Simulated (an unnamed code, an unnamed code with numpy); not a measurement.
# AlN: the band gap under zero-point and thermal motion, part 3 of 6

Aim: by how much do lattice vibrations shift the gap of AlN at 0 K and on heating?

unnamed code; DFT LDA, scalar-relativistic, plane waves, PAW.

So far, gap on the ground-state mesh (eV): step 2 (run at the given cell) 4.21; step 3 (curvature at the band edges) 4.21; step 6 (frozen phonon, mode 12, mode frequency 711.44 cm⁻¹) 4.20.

The database entry behind the starting cell differs from later determinations by our own check (inner coordinate u about 0.002 short), so it need not match the best structure at ambient conditions.

### Step 8. Frozen phonon, mode 10, mode frequency 654.92 cm⁻¹

input.yaml

```yaml
crystal:
  lattice:
    - [3.1129999527, 0.0, 0.0]
    - [-1.5564999763, 2.695937041, 0.0]
    - [0.0, 0.0, 4.981]
  atoms:
    - { symbol: Al, position: [0.3309652993, 0.6619305986, -0.0009330494] }
    - { symbol: Al, position: [0.6642986326, 0.3285972653, 0.4990669506] }
    - { symbol: "N", position: [0.3378943652, 0.6757887304, 0.3809330494] }
    - { symbol: "N", position: [0.6712276985, 0.342455397, 0.8809330494] }
kpoints:
  mp_grid: { grid: [9, 9, 6] }
hamiltonian:
  xc: lda
scf:
  occupations: { method: gaussian, width: 0.01 }
  n_extra_bands: 10
  convergence: { dr2_threshold: 1.0e-10 }
output:
  eigenvalues: true
  eigenstates: { kpoints: [[0.0, 0.0, 0.0], [0.0, 0.0, 0.0]] }
```

Run with:

```bash
$ dft run input.yaml --threads 8 --pin off --max-ram 16384MiB --backend cpu --events-out ev --progress --plain --runs-dir out
```

Numbers of over 12 decimals in the logs are rounded to 6 here.

The program printed:

```text
[...]
Crystal: 4 atoms, lattice volume = 41.803 Å³
Basis set: ecut = 420 eV, 809 PW (Γ)
Bands: 18, of which v1, the nominal top of the filled ones, is band 8 counted from 1 (7 counted from 0)
Symmetry: 2 space group operations
[...]
k-points: 140 of 486 (time reversal used)
[...]
--- Band table (eV; the first three rows and the last of 140) ---
  k-point 0: bands = [... 4 lower, 5.9685, 6.6256, 6.6385, 6.8648, 11.0593, 13.3786, 17.3167, 17.7927, ... 6 higher]
  k-point 1: bands = [... 4 lower, 6.0087, 6.2441, 6.5934, 6.6038, 11.5419, 13.4518, 17.1386, 17.7625, ... 6 higher]
  k-point 2: bands = [... 4 lower, 6.1139, 6.1165, 6.4759, 6.4795, 12.4722, 13.5360, 16.8443, 17.7672, ... 6 higher]
  k-point 139: bands = [... 4 lower, 4.2297, 4.3112, 5.7222, 5.7994, 13.2872, 13.3245, 16.0272, 16.0350, ... 6 higher]
[key lines of the parts left out:]
SCF converged after 7 iterations
Free energy (F): -1779.679472 eV
Fermi energy:    8.962067 eV
```

Run time: 1.6 s. Hardware: 8 threads of Arm Neoverse V2, shared host; peak memory 0.43 GiB.

From the run's Fermi level; bands 1 to 8 are filled. Levels at the listed points:

```csv
k1,k2,k3,band 6 (eV),band 7 (eV),band 8 (eV),band 9 (eV),band 10 (eV),band 11 (eV)
0,0,0,-2.337,-2.324,-2.097,2.097,4.417,8.355
0,0,0,-2.337,-2.324,-2.097,2.097,4.417,8.355
```

### Step 9. Frozen phonon, mode 10, mode frequency 654.92 cm⁻¹ (run 2)

input.yaml, the sections that differ from step 8:

```yaml
crystal:
  lattice:
    - [3.1129999527, 0.0, 0.0]
    - [-1.5564999763, 2.695937041, 0.0]
    - [0.0, 0.0, 4.981]
  atoms:
    - { symbol: Al, position: [0.3357013674, 0.6714027347, -0.0009330494] }
    - { symbol: Al, position: [0.6690347007, 0.3380694014, 0.4990669506] }
    - { symbol: "N", position: [0.3287723015, 0.657544603, 0.3809330494] }
    - { symbol: "N", position: [0.6621056348, 0.3242112696, 0.8809330494] }
# kpoints, hamiltonian, scf, output: as in step 8
```

The program printed:

```text
[...]
Crystal: 4 atoms, lattice volume = 41.803 Å³
Basis set: ecut = 420 eV, 809 PW (Γ)
Bands: 18, of which v1, the nominal top of the filled ones, is band 8 counted from 1 (7 counted from 0)
Symmetry: 2 space group operations
[...]
k-points: 140 of 486 (time reversal used)
[...]
--- Band table (eV; the first three rows and the last of 140) ---
  k-point 0: bands = [... 4 lower, 5.9685, 6.6256, 6.6385, 6.8648, 11.0593, 13.3786, 17.3167, 17.7927, ... 6 higher]
  k-point 1: bands = [... 4 lower, 6.0087, 6.2441, 6.5934, 6.6038, 11.5419, 13.4518, 17.1386, 17.7625, ... 6 higher]
  k-point 2: bands = [... 4 lower, 6.1139, 6.1165, 6.4759, 6.4795, 12.4722, 13.5360, 16.8443, 17.7672, ... 6 higher]
  k-point 139: bands = [... 4 lower, 4.2297, 4.3112, 5.7222, 5.7994, 13.2872, 13.3245, 16.0272, 16.0350, ... 6 higher]
[key lines of the parts left out:]
SCF converged after 7 iterations
Free energy (F): -1779.679472 eV
Fermi energy:    8.962067 eV
```

The job ended after 1.6 s (8 threads; peak memory 0.43 GiB; 11 s of CPU time).

### Step 10. Frozen phonon, mode 8, mode frequency 641.14 cm⁻¹

input.yaml, the sections that differ from step 9:

```yaml
crystal:
  lattice:
    - [3.1129999527, 0.0, 0.0]
    - [-1.5564999763, 2.695937041, 0.0]
    - [0.0, 0.0, 4.981]
  atoms:
    - { symbol: Al, position: [0.3355310054, 0.6710620108, -0.0009330494] }
    - { symbol: Al, position: [0.6644689946, 0.3289379892, 0.4990669506] }
    - { symbol: "N", position: [0.3381271423, 0.6762542847, 0.3809330494] }
    - { symbol: "N", position: [0.6618728577, 0.3237457153, 0.8809330494] }
# kpoints, hamiltonian, scf, output: as in step 9
```

The program printed:

```text
[...]
Crystal: 4 atoms, lattice volume = 41.803 Å³
Basis set: ecut = 420 eV, 809 PW (Γ)
Bands: 18, of which v1, the nominal top of the filled ones, is band 8 counted from 1 (7 counted from 0)
Symmetry: 4 space group operations
[...]
k-points: 100 of 486 (time reversal used)
[...]
--- Band table (eV; the first three rows and the last of 100) ---
  k-point 0: bands = [... 4 lower, 6.0744, 6.5837, 6.6737, 6.8530, 11.0593, 13.3813, 17.3046, 17.7579, ... 6 higher]
  k-point 1: bands = [... 4 lower, 6.1134, 6.2579, 6.5329, 6.6318, 11.5415, 13.4536, 17.1275, 17.7528, ... 6 higher]
  k-point 2: bands = [... 4 lower, 6.0466, 6.2195, 6.3973, 6.5190, 12.4707, 13.5353, 16.8426, 17.8024, ... 6 higher]
  k-point 99: bands = [... 4 lower, 4.2077, 4.2077, 5.7449, 5.7449, 13.3052, 13.3052, 16.1200, 16.1200, ... 6 higher]
[key lines of the parts left out:]
SCF converged after 6 iterations
Free energy (F): -1779.678977 eV
Fermi energy:    8.956138 eV
```

Wall time 1.1 s (8 threads); peak memory 0.41 GiB; 7.1 s of CPU time.

### Step 11. Frozen phonon, mode 8, mode frequency 641.14 cm⁻¹ (run 2)

input.yaml, the sections that differ from step 10:

```yaml
crystal:
  lattice:
    - [3.1129999527, 0.0, 0.0]
    - [-1.5564999763, 2.695937041, 0.0]
    - [0.0, 0.0, 4.981]
  atoms:
    - { symbol: Al, position: [0.3311356612, 0.6622713225, -0.0009330494] }
    - { symbol: Al, position: [0.6688643388, 0.3377286775, 0.4990669506] }
    - { symbol: "N", position: [0.3285395243, 0.6570790486, 0.3809330494] }
    - { symbol: "N", position: [0.6714604757, 0.3429209514, 0.8809330494] }
# kpoints, hamiltonian, scf, output: as in step 10
```

The program printed:

```text
[...]
Crystal: 4 atoms, lattice volume = 41.803 Å³
Basis set: ecut = 420 eV, 809 PW (Γ)
Bands: 18, of which v1, the nominal top of the filled ones, is band 8 counted from 1 (7 counted from 0)
Symmetry: 4 space group operations
[...]
k-points: 100 of 486 (time reversal used)
[...]
--- Band table (eV; the first three rows and the last of 100) ---
  k-point 0: bands = [... 4 lower, 6.0746, 6.5823, 6.6753, 6.8533, 11.0591, 13.3814, 17.3054, 17.7532, ... 6 higher]
  k-point 1: bands = [... 4 lower, 6.1058, 6.2630, 6.5314, 6.6335, 11.5414, 13.4538, 17.1277, 17.7430, ... 6 higher]
  k-point 2: bands = [... 4 lower, 6.0436, 6.2225, 6.3956, 6.5209, 12.4706, 13.5354, 16.8418, 17.8043, ... 6 higher]
  k-point 99: bands = [... 4 lower, 4.3364, 4.3364, 5.7703, 5.7703, 13.3094, 13.3094, 15.9446, 15.9446, ... 6 higher]
[key lines of the parts left out:]
SCF converged after 6 iterations
Free energy (F): -1779.680817 eV
Fermi energy:    8.956234 eV
```

The job ended after 1.1 s (8 threads; peak memory 0.4 GiB).

### Step 12. Frozen phonon, mode 7, mode frequency 600.43 cm⁻¹

input.yaml, the sections that differ from step 11:

```yaml
crystal:
  lattice:
    - [3.1129999527, 0.0, 0.0]
    - [-1.5564999763, 2.695937041, 0.0]
    - [0.0, 0.0, 4.981]
  atoms:
    - { symbol: Al, position: [0.3333333333, 0.6666666667, -0.0036102078] }
    - { symbol: Al, position: [0.6666666667, 0.3333333333, 0.4963897922] }
    - { symbol: "N", position: [0.3333333333, 0.6666666667, 0.3860894808] }
    - { symbol: "N", position: [0.6666666667, 0.3333333333, 0.8860894808] }
# kpoints, hamiltonian, scf, output: as in step 11
```

The program printed:

```text
[...]
Crystal: 4 atoms, lattice volume = 41.803 Å³
Basis set: ecut = 420 eV, 809 PW (Γ)
Bands: 18, of which v1, the nominal top of the filled ones, is band 8 counted from 1 (7 counted from 0)
Symmetry: 12 space group operations
[...]
k-points: 48 of 486 (time reversal used)
[...]
--- Band table (eV; the first three rows and the last of 48) ---
  k-point 0: bands = [... 4 lower, 5.9220, 6.5766, 6.5766, 6.9771, 11.0672, 13.4065, 17.4060, 17.7790, ... 6 higher]
  k-point 1: bands = [... 4 lower, 5.9638, 6.3590, 6.5300, 6.5300, 11.5688, 13.4822, 17.2182, 17.7526, ... 6 higher]
  k-point 2: bands = [... 4 lower, 6.0783, 6.0783, 6.4052, 6.4052, 12.5208, 13.5765, 16.8957, 17.7822, ... 6 higher]
  k-point 47: bands = [... 4 lower, 2.9230, 2.9230, 6.1110, 6.1110, 14.1807, 14.1807, 14.4731, 14.4731, ... 6 higher]
[key lines of the parts left out:]
SCF converged after 6 iterations
Free energy (F): -1779.682517 eV
Fermi energy:    9.022136 eV
```

Elapsed: 0.67 s, on 8 threads; peak memory 0.34 GiB.

### Step 13. Frozen phonon, mode 7, mode frequency 600.43 cm⁻¹ (run 2)

input.yaml, the sections that differ from step 12:

```yaml
crystal:
  lattice:
    - [3.1129999527, 0.0, 0.0]
    - [-1.5564999763, 2.695937041, 0.0]
    - [0.0, 0.0, 4.981]
  atoms:
    - { symbol: Al, position: [0.3333333333, 0.6666666667, 0.001744109] }
    - { symbol: Al, position: [0.6666666667, 0.3333333333, 0.501744109] }
    - { symbol: "N", position: [0.3333333333, 0.6666666667, 0.3757766181] }
    - { symbol: "N", position: [0.6666666667, 0.3333333333, 0.8757766181] }
# kpoints, hamiltonian, scf, output: as in step 12
```

The program printed:

```text
[...]
Crystal: 4 atoms, lattice volume = 41.803 Å³
Basis set: ecut = 420 eV, 809 PW (Γ)
Bands: 18, of which v1, the nominal top of the filled ones, is band 8 counted from 1 (7 counted from 0)
Symmetry: 12 space group operations
[...]
k-points: 48 of 486 (time reversal used)
[...]
--- Band table (eV; the first three rows and the last of 48) ---
  k-point 0: bands = [... 4 lower, 6.0298, 6.6838, 6.6838, 6.7248, 11.0522, 13.3604, 17.2241, 17.8117, ... 6 higher]
  k-point 1: bands = [... 4 lower, 6.0716, 6.1466, 6.6373, 6.6373, 11.5168, 13.4305, 17.0587, 17.7784, ... 6 higher]
  k-point 2: bands = [... 4 lower, 6.1861, 6.1861, 6.5127, 6.5127, 12.4263, 13.5022, 16.7997, 17.8275, ... 6 higher]
  k-point 47: bands = [... 4 lower, 2.9863, 2.9863, 5.9912, 5.9912, 14.0958, 14.0958, 14.6255, 14.6255, ... 6 higher]
[key lines of the parts left out:]
SCF converged after 6 iterations
Free energy (F): -1779.679771 eV
Fermi energy:    8.888463 eV
```

Wall time 0.68 s (8 threads); peak memory 0.34 GiB.

### Step 14. Shifts by mode

The pairs of runs are combined mode by mode.

This step: DFT LDA, scalar-relativistic, plane waves, PAW (unnamed code with numpy post-processing).

This step gave:

- zero-point shift from zone-centre modes: -53.7 meV

D: r.m.s. linear shift or splitting per unit displacement, normalised to the mass of the cell; one member of each degenerate set. Frozen modes, by row:

```csv
mode,symmetry,frequency (cm⁻¹),degeneracy,|D| at the valence edge (eV/Å),|D| at the conduction edge (eV/Å),"gap shift at the zero-point amplitude, one mode (meV)",frequency from the energy (cm⁻¹)
12,B1,711.4,1,0,0,-9.42,711.6
10,E1,654.9,2,0,0,-16.35,655.3
8,E2,641.1,2,0.009,0.004,-4.79,641.6
7,A1,600.4,1,6.817,0.406,-2.04,601.1
```

Zone-centre optical modes alone, quadratic order; the 4 highest of 6 sets. The gap shift by temperature:

```csv
temperature (K),gap shift (meV)
0,-53.7
100,-53.7
200,-54.7
300,-58.5
400,-64.8
600,-81.6
800,-101
```

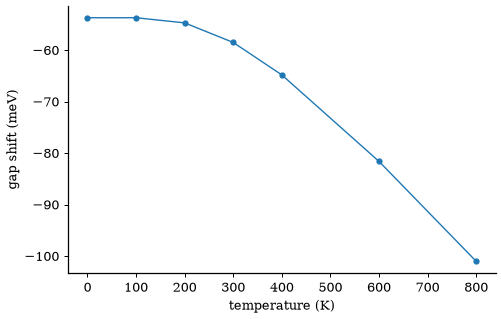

Gap shift, plotted against temperature.

### Step 15. Phonons, k-mesh 10×10×6, q mesh 2×2×1

This step: DFT LDA, scalar-relativistic, plane waves, PAW (unnamed code).

input.yaml

```yaml
crystal:
  lattice:
    - [3.1129999527, 0.0, 0.0]
    - [-1.5564999763, 2.695937041, 0.0]
    - [0.0, 0.0, 4.981]
  atoms:
    - { symbol: Al, position: [0.3333333333, 0.6666666667, -0.0009330494] }
    - { symbol: Al, position: [0.6666666667, 0.3333333333, 0.4990669506] }
    - { symbol: "N", position: [0.3333333333, 0.6666666667, 0.3809330494] }
    - { symbol: "N", position: [0.6666666667, 0.3333333333, 0.8809330494] }
kpoints:
  mp_grid: { grid: [10, 10, 6] }
hamiltonian:
  xc: lda
scf:
  occupations: { method: fixed }
output:
  eigenvalues: true
phonons:
  method: dfpt
  qmesh: [2, 2, 1]
  temperatures: { t_max: 1000, t_step: 50 }
  qpath:
    path:
      - [[0.0, 0.0, 0.0], [0.5, 0.0, 0.0], [0.33333333, 0.33333333, 0.0], [0.0, 0.0, 0.0], [0.0, 0.0, 0.5], [0.5, 0.0, 0.5], [0.33333333, 0.33333333, 0.5], [0.0, 0.0, 0.5]]
      - [[0.5, 0.0, 0.5], [0.5, 0.0, 0.0]]
      - [[0.33333333, 0.33333333, 0.5], [0.33333333, 0.33333333, 0.0]]
    npoints: 10
```

The program printed:

```text
[...]
Crystal: 4 atoms, lattice volume = 41.803 Å³
Basis set: ecut = 420 eV, 809 PW (Γ), exchange–correlation on 48×48×72 points (8 copies of the dense FFT grid, shifted against one another)
Bands: 12, of which v1, the nominal top of the filled ones, is band 8 counted from 1 (7 counted from 0)
Symmetry: 12 space group operations
k-points: 56 of 600 (time reversal used)
[...]
SCF iter   1: F=—  HF=-1779.712700 eV  |F-HF|=—  |Δ(HF+E_count)|=         —  Δρ=9.30e-3  dr2=4.17e-2  ethr=1.77e-3  ⟨swp⟩=5.0  Hψ=3743  notcnv=0  defer=102
[...]
SCF iter   7: F=-1779.699803 eV  HF=-1779.699803 eV  |F-HF|=2.27e-12  |Δ(HF+E_count)|=  3.21e-11  Δρ=1.19e-7  dr2=3.99e-12  ethr=1.00e-12  ⟨swp⟩=6.0  Hψ=3480  notcnv=0
SCF 1 converged in 7 iterations: F = -1779.699803 eV  dr2 = 3.99e-12
[...]
DFPT response loops at q = (0, 0, 0) (fractional): preconditioner auto → none (the input reference at scf.mixing.eps_inf says where Resta's filter doesn't serve); β = 0.50; Broyden in place of MSR1
[...]
SCF converged after 7 iterations
Free energy (F): -1779.699803 eV
[...]
Internal energy: -1779.699803 eV  (E = F + TS)
E sigma→0 (E₀):  -1779.699803 eV
Fermi energy:    6.852239 eV
[...]
--- Band table (eV; the first three rows and the last of 56) ---
  k-point 0: bands = [... 4 lower, 5.9764, 6.6310, 6.6310, 6.8522, 11.0630, 13.3840, 17.3212, 17.7949]
  k-point 1: bands = [... 4 lower, 6.0183, 6.2543, 6.5844, 6.5844, 11.5458, 13.4571, 17.1440, 17.7652]
  k-point 2: bands = [... 4 lower, 6.1328, 6.1328, 6.4597, 6.4597, 12.4764, 13.5409, 16.8516, 17.8059]
  k-point 55: bands = [... 4 lower, 3.1681, 3.1681, 6.0228, 6.0228, 13.8021, 13.8021, 14.9540, 14.9540]
--- Phonons (Γ-DFPT): 4 representative perturbations + reference (Σ response iterations 12) ---
  ASR residual: 8.434e-5 → 0.000e0 eV/Å²; symmetrization residual: 1.607e-6 eV/Å²
  ASR residual per site (eV/Å²): 2.30e-5 2.30e-5 8.43e-5 8.43e-5
[...]
--- Phonons (arbitrary-q DFPT): 2 irreducible q on the 2×2×1 mesh ---
  q = [0.0000, 0.0000, 0.0000] (star 1, of the zone-centre solve; hermiticity 1.56e-7, symmetrization 1.05e-11): -0.00 0.00 0.00 240.08 240.08 540.92 600.44 641.16 641.16 654.94 654.94 711.45
  q = [0.0000, -0.5000, 0.0000] (star 3, 6 solved perturbations on 172 of 600 k-point pairs; hermiticity 1.55e-7, symmetrization 1.67e-11): 226.15 303.51 341.65 400.67 495.94 510.68 622.07 641.19 655.26 659.88 713.77 734.97
  sum rule: each row above includes the acoustic sum rule's correction from the zone centre's row sums; it moved no ω² by more than (1.28 cm⁻¹)²
  mesh force constants: q→R imaginary residual 1.09e-17; ASR residual 8.434e-5 → 0.000e0 eV/Å²; symmetrization residual 2.132e-14 eV/Å²
  interpolated dispersion: 93 rows × 12 modes
  density of states and harmonic sums: on the 24×24×13 q-mesh, interpolated from the force constants of a 2×2×1 supercell (no non-analytic term)
  largest difference from the sums on the solved wave vectors: F 7.65e-2 eV, S 1.41e-4 and C_V 6.45e-5 eV/K
  zero-point energy: 0.378585 eV/cell   skipped modes (ω ≤ 0): 3   left out of the sums: 3.34e-5 of the cell's modes: C_V's classical limit lies that fraction below 3 k_B per atom; for a crystal, a wire or a layer, F and S can be off by more, and a phonons.interpolated_qmesh denser along its periods is the remedy for the sampling
```

Elapsed: 9.3 s, on 8 threads; peak memory 0.53 GiB; 65 s of CPU time.

This step gave:

```
free energy                         : -1779.6998 eV
energy per atom                     : -444.9250 eV
lowest on path                      : 0 cm⁻¹
zero point energy                   : 0.3786 eV/cell
unstable on mesh                    : no
share imaginary                     : 0
highest frequency                   : 735.4 cm⁻¹
mean frequency                      : 508.9 cm⁻¹
phonon gap                          : 540.9, 600.4 cm⁻¹, widest gap in the spectrum
Debye temperature moment2           : 999 K, from the second moment of the spectrum
log mean frequency                  : 472.1 cm⁻¹
gap on the ground-state mesh        : 4.211 eV
direct gap on the ground-state mesh : 4.211 eV
```

No LO-TO term. Phonon branches along the path, in cm⁻¹:

```csv
point,branch 1,branch 2,branch 3,branch 4,branch 9,branch 10,branch 11,branch 12
Γ,0,0,0,240,641,655,655,712
M,226,304,342,401,655,660,714,735
K,349,349,360,464,681,681,701,702
Γ,0,0,0,240,641,655,655,712
A,167,167,167,167,649,649,660,660
L,290,290,351,351,648,648,726,726
H,343,343,417,417,682,682,702,702
A,167,167,167,167,649,649,660,660
jump to L,290,290,351,351,648,648,726,726
M,226,304,342,401,655,660,714,735
jump to H,343,343,417,417,682,682,702,702
K,349,349,360,464,681,681,701,702
```

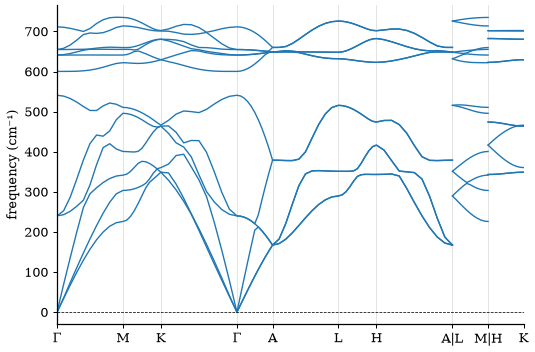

Phonon branches along the path.

The phonon density of states has structure finer than the step of the table below, so its rows give means over 25 cm⁻¹, whole bins alone (the curve runs from 5 to 735 cm⁻¹). Peaks (cm⁻¹: height): 335.0: 0.0259, 495.0: 0.0258, 625.0: 0.0511, 655.0: 0.120, 705.0: 0.0550.

Tetrahedra on 24 24 13, mean over bins of 10 cm⁻¹. Phonon density of states against wavenumber; means over each step:

```csv
wavenumber (cm⁻¹),phonon density of states (1/cm⁻¹/cell)
25,7.8e-5
50,3.2e-4
75,7.8e-4
100,0.00142
125,0.00228
150,0.00347
175,0.00497
200,0.00727
225,0.0108
250,0.0147
275,0.0171
300,0.0212
325,0.0245
350,0.0219
375,0.0194
400,0.0176
425,0.0137
450,0.0109
475,0.0177
500,0.0230
525,0.00648
550,1.1e-4
575,4.5e-6
600,0.00884
625,0.0401
650,0.0852
675,0.0369
700,0.0429
```

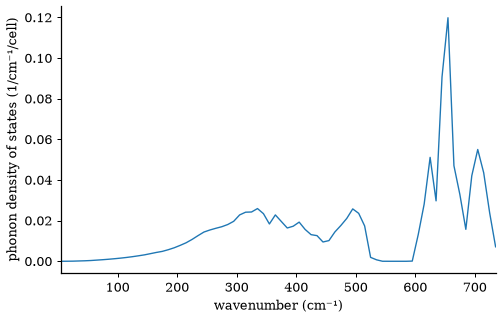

Phonon density of states against wavenumber.

(Continued in part 4 of 6.)

[Launcher and loader lines and one remark on files are left out of these logs.]

[Logs are printed without paths, hosts, clocks, repeated set-up lines and the standing remarks that a program may print on its own settings, such as how far it seeks lower states.]

[Hosts, paths, dates, database ids (printed as entryN), source tags and the programs' standing remarks are cut or masked in the printed files.]
